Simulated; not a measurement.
**Second-order optical response of ZnS**

Aim: the second-order susceptibility of ZnS, which has no centre of inversion. The cell comes from an older database entry, whose edges can differ from later determinations, mostly by under a per cent.

Program: an electronic-structure code. Level of theory: DFT, PBE, plane-wave PAW, default files, scalar-relativistic, independent-particle optical response without local fields. Results are calculated unless marked as measured.

The database entry behind the starting cell differs from later determinations by our own check (about 0.1 % short), so it need not match the best structure at ambient conditions.

## 1. The starting structure

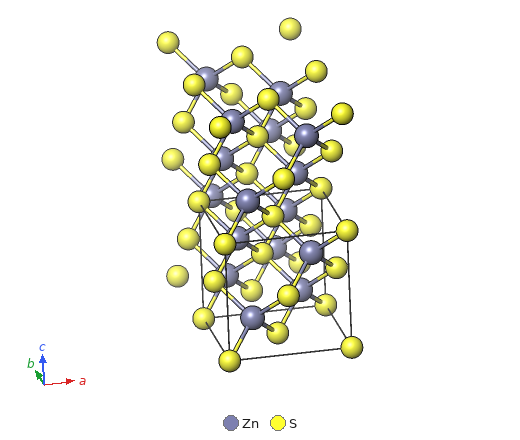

The cell as given, from a free direction (zinc blue, sulfur yellow). 1×2×2 cells are drawn. This picture shows the conventional cell, with its axes. Bonds to atoms that aren't drawn are left out. Some periodic images of atoms are drawn too.

## 2. Ground state and bands

The self-consistent density comes first; it also tells whether there is a gap, which decides the occupations and the need for a Drude term.

This step: DFT, PBE, plane-wave PAW, default files, scalar-relativistic, ground state.

File input.yaml:

```yaml
crystal:
  lattice:
    - [0.0, 2.702, 2.702]
    - [2.702, 0.0, 2.702]
    - [2.702, 2.702, 0.0]
  atoms:
    - { symbol: Zn, position: [0.75, 0.75, 0.75] }
    - { symbol: S, position: [0.0, 0.0, 0.0] }
kpoints:
  mp_grid: { grid: [7, 7, 7] }
  band_path:
    path:
      - [[0.0, 0.0, 0.0], [0.5, 0.0, 0.5], [0.5, 0.25, 0.75], [0.375, 0.375, 0.75], [0.0, 0.0, 0.0], [0.5, 0.5, 0.5], [0.625, 0.25, 0.625], [0.5, 0.25, 0.75], [0.5, 0.5, 0.5], [0.375, 0.375, 0.75]]
      - [[0.625, 0.25, 0.625], [0.5, 0.0, 0.5]]
    npoints: 7
scf:
  occupations: { method: fermi_dirac, width: 0.05 }
  n_extra_bands: 6
hamiltonian:
  xc: pbe
  pseudopotentials: { kind: paw }
output:
  forces: true
  stress: true
  populations: true
  write_bands: true
  write_density: true
  write_potential: true
  elf: true
  volumetric_format: npy
```

On the command line:

```console
> dft run input.yaml --threads 4 --pin off --max-ram 8192MiB --backend cpu --events-out ev --progress --plain --runs-dir out
```

Numbers of over 12 decimals in the logs are rounded to 6 here.

The log of the run:

```text
[...]
Crystal: 2 atoms, lattice volume = 39.454 Å³
Basis set: ecut = 420 eV, 749 PW (Γ), exchange–correlation on 54×54×54 points (8 copies of the dense FFT grid, shifted against one another)
Bands: 15, of which v1, the nominal top of the filled ones, is band 9 counted from 1 (8 counted from 0)
[...]
Space group: F-43m (ITA 216), of the structure as read, at distance tolerance 3.4e-5 Å
k-points: 20 of 343 (time reversal used)
[...]
preconditioner: auto → none  [insulator: Δε(μ)=2.102 eV  Ē_g=13.920 eV  σ=0.050 eV  W_gap=1.00  n_scr=14 (ndim 8)  ℏωp=25.1 eV  f_vac=0.026  D(μ)=0.00/eV (n_scr^D=0)  ε∞_Penn≈4.2]
[...]
SCF 1 converged in 6 iterations: F = -4222.729281 eV  dr2 = 1.96e-9
[...]
SCF converged after 6 iterations
Free energy (F): -4222.729281 eV
[...]
Fermi energy:    6.872825 eV
[...]
```

Run time: 0.87 s. Hardware: 4 threads of Arm Neoverse V2, shared host; peak memory 0.3 GiB; 2.9 s of CPU time.

Numbers from this step:

* free energy: -4222.7293 eV
* Fermi energy: 6.873 eV
* gap by band count: 2.109 eV
* electrons: 18
* symmetry operations: 24
* pressure: 1.602 GPa
* gap on the k-mesh: 2.109 eV
* volume: 39.45 Å³
* gap on the path: 2.109 eV
* least direct gap on the path: 2.109 eV

There is a gap, 2.11 eV on the path. The cell is left with a pressure of 1.6 GPa, as it stands unrelaxed at this level.

## 3. Spectrum

The spectrum is a sum over vertical transitions between filled and empty bands at the fixed density, so many empty bands are needed.

This step: DFT, PBE, plane-wave PAW, default files, scalar-relativistic, independent-particle optical response without local fields.

input.yaml, the sections that differ from step 2:

```yaml
kpoints:
  mp_grid: { grid: [7, 7, 7] }
scf:
  occupations: { method: fixed }
output:
  optics:
    e_range: [0, 20]
    de: 0.05
    sigma: 0.1
    nscf_kmesh: { grid: [10, 10, 10] }
    bands: { spectra_wanted_up_to: 20 }
# crystal, hamiltonian: as in step 2
```

The log of the run:

```text
[...]
Crystal: 2 atoms, lattice volume = 39.454 Å³
Basis set: ecut = 420 eV, 749 PW (Γ)
Bands: 13, of which v1, the nominal top of the filled ones, is band 9 counted from 1 (8 counted from 0)
Symmetry: 24 space group operations
[...]
k-points: 20 of 343 (time reversal used)
[...]
SCF iter   1: F=—  HF=-4222.729199 eV  |F-HF|=—  |Δ(HF+E_count)|=         —  Δρ=5.74e-4  dr2=1.66e-4  ethr=1.77e-3  ⟨swp⟩=4.8  Hψ=1387  notcnv=0  defer=36
[...]
SCF iter   8: F=-4222.729307 eV  HF=-4222.729307 eV  |F-HF|=0.00e0  |Δ(HF+E_count)|=  7.28e-12  Δρ=1.07e-7  dr2=3.64e-12  ethr=1.00e-12  ⟨swp⟩=4.5  Hψ=1068  notcnv=0
SCF 1 converged in 8 iterations: F = -4222.729307 eV  dr2 = 3.64e-12
[...]
NSCF: frozen V_eff on 47 k-points
[...]
output.optics: what the bands over the 30 summed would add to eps1, eps2 and the energy-loss function is held between a lower and an upper bound (8 Lanczos steps). eps1, eps2 and their loss function (loss_summed_bands) are given on every row as the summed bands alone make them. Along an axis, on a row where the two bounds hold the loss function to about 1 % of the greater of itself and 0.5 % of |1/eps|, its cell (loss_completed) is given, with the completed eps1 and eps2 that it is formed of (a cell that is left empty reads nan in the table and null in the record). The two bounds hold it so along every axis on all 401 rows up to 20.000 eV. [rest of the remark cut]
SCF converged after 8 iterations
Free energy (F): -4222.729307 eV
[...]
Internal energy: -4222.729307 eV  (E = F + TS)
E sigma→0 (E₀):  -4222.729307 eV
Fermi energy:    5.787483 eV
[...]
--- Band table (eV; the first three rows and the last of 20) ---
  k-point 0: bands = [... 5 lower, -0.0477, 5.7875, 5.7875, 5.7875, 7.8965, 12.1565, 12.1565, 12.1565]
  k-point 1: bands = [... 5 lower, -0.0496, 4.4329, 5.5997, 5.5997, 8.8514, 12.0833, 12.4715, 12.4715]
  k-point 2: bands = [... 5 lower, -0.0426, 2.4863, 5.2256, 5.2256, 9.2600, 12.8102, 12.8102, 13.0754]
  k-point 19: bands = [... 5 lower, 0.3156, 1.1926, 2.7459, 3.6312, 10.8807, 11.9858, 13.7353, 14.6872]
```

The job ended after 6.3 s (4 threads; peak memory 0.56 GiB).

In the SCF lines HF is the Harris–Foulkes energy and dr2 the Hartree energy of the density residual, in eV; the loop may stop once dr2 is under the threshold and the program's other checks hold. Hψ counts applications of the Hamiltonian.

This step gave:

```
electronic dielectric constant ε∞, mean over x, y and z (by symmetry where fewer were run)                                                          : 6.305
absorption onset, first axis (α over 10⁴ cm⁻¹, or the direct gap if that lies higher)                                                               : 2.145 eV
main peak of Im epsilon, first axis                                                                                                                 : 5.940 eV
photocurrent from vertical transitions in a film 500 nm thick on a perfect mirror (two passes), AM1.5G, no front reflection, all carriers collected : 11.35 mA/cm²
least direct gap on the mesh                                                                                                                        : 2.109 eV
bands summed                                                                                                                                        : 30
spectra valid up to                                                                                                                                 : 31.49 eV
program's estimate of the k-sum error in Im epsilon                                                                                                 : 0.09 %
electrons in the f-sum                                                                                                                              : 8.927
```

The Im ε, any direction has structure finer than the step of the table below, so its rows give means over 1 eV, whole bins alone (the curve runs from 0 to 20 eV). Peaks (eV: height): 6.0: 21.8, 7.4: 10.6.

The Im ε, any direction by photon energy; means over each step:

```csv
photon energy (eV),"Im ε, any direction"
1,0
2,0.233
3,1.24
4,4.00
5,5.55
6,13.1
7,7.84
8,7.35
9,3.81
10,2.60
11,2.10
12,1.56
13,1.12
14,0.855
15,0.552
16,0.456
17,0.440
18,0.390
19,0.432
```

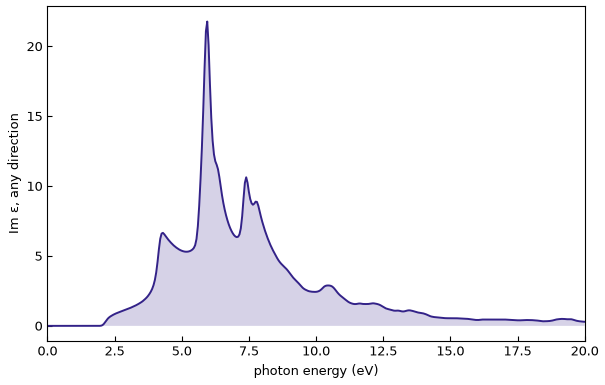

Im ε, any direction, plotted against photon energy.

## 4. Second-order susceptibility

The static χ(2) follows from first-order wave functions by the 2n+1 theorem, local fields included.

This step: DFT, PBE, plane-wave PAW, default files, scalar-relativistic, static second-order response by perturbation theory.

input.yaml, the sections that differ from step 3:

```yaml
dielectric:
  raman: true
# crystal, kpoints, scf, hamiltonian: as in step 3
# output: removed
```

The log of the run:

```text
[...]
Crystal: 2 atoms, lattice volume = 39.454 Å³
Basis set: ecut = 420 eV, 749 PW (Γ), exchange–correlation on 54×54×54 points (8 copies of the dense FFT grid, shifted against one another)
Bands: 13, of which v1, the nominal top of the filled ones, is band 9 counted from 1 (8 counted from 0)
[...]
k-points: 64 of 343 (irreducible under 4 space group operations, time reversal used)
[...]
SCF 1 converged in 7 iterations: F = -4222.729281 eV  dr2 = 7.46e-11
[...]
DFPT response loops at Γ: preconditioner auto → none (the input reference at scf.mixing.eps_inf says where Resta's filter doesn't serve); β = 0.50; Broyden in place of MSR1
[...]
Bands: 10, of which v1, the nominal top of the filled ones, is band 9 counted from 1 (8 counted from 0)
k-points: 60
[...]
SCF 1 converged in 6 iterations: F = -4222.729849 eV  dr2 = 1.87e-11
[...]
SCF converged after 7 iterations
Free energy (F): -4222.729281 eV
[...]
Fermi energy:    5.787483 eV
[...]
ε∞ (high-frequency dielectric tensor):
[...]
solved inside a basis spanned on kpoints, on 8×8×8 k-points transformed towards the longest dipole: ε∞ is read to err by 1.5e-2, Z* by 1.3e-2 e (field_mesh: kpoints solves on kpoints); Z* is corrected for what the basis lacks
[...]
```

Wall time 36 s (4 threads); peak memory 0.65 GiB; 2.3 min of CPU time.

Numbers from this step:

| Item | Value |
| --- | --- |
| largest chi(2) component at low energy | 28.03 pm/V |

Static second-order susceptibility; symmetry ties some of these components together. Chi2, by row:

```csv
component,χ(2) (pm/V),d (pm/V)
xyz,28.03,14.02
```

## 5. Outcome

```
gap on the path                                                                                                                                     : 2.11 eV
least direct gap on the path                                                                                                                        : 2.11 eV
electronic dielectric constant ε∞, mean over x, y and z (by symmetry where fewer were run) (independent particles)                                  : 6.30
absorption onset, first axis (α over 10⁴ cm⁻¹, or the direct gap if that lies higher)                                                               : 2.14 eV
main peak of Im epsilon, first axis                                                                                                                 : 5.94 eV
photocurrent from vertical transitions in a film 500 nm thick on a perfect mirror (two passes), AM1.5G, no front reflection, all carriers collected : 11.3 mA/cm²
largest chi(2) component at low energy (second-order susceptibility)                                                                                : 28.0 pm/V
```

In words: The largest component at low energy is 28.0 pm/V. In the base spectrum excitons and phonon-assisted transitions are missing, and so are local fields; PBE gaps are as a rule too small, which pulls the onset down and ε∞ up. In the base run ε includes the program's bounded estimate of what the bands above those summed add.

[Logs are printed without paths, hosts, clocks, repeated set-up lines and the standing remarks that a program may print on its own settings, such as how far it seeks lower states.]

[Hosts, paths, dates, database ids (printed as entryN), source tags and the programs' standing remarks are cut or masked in the printed files.]
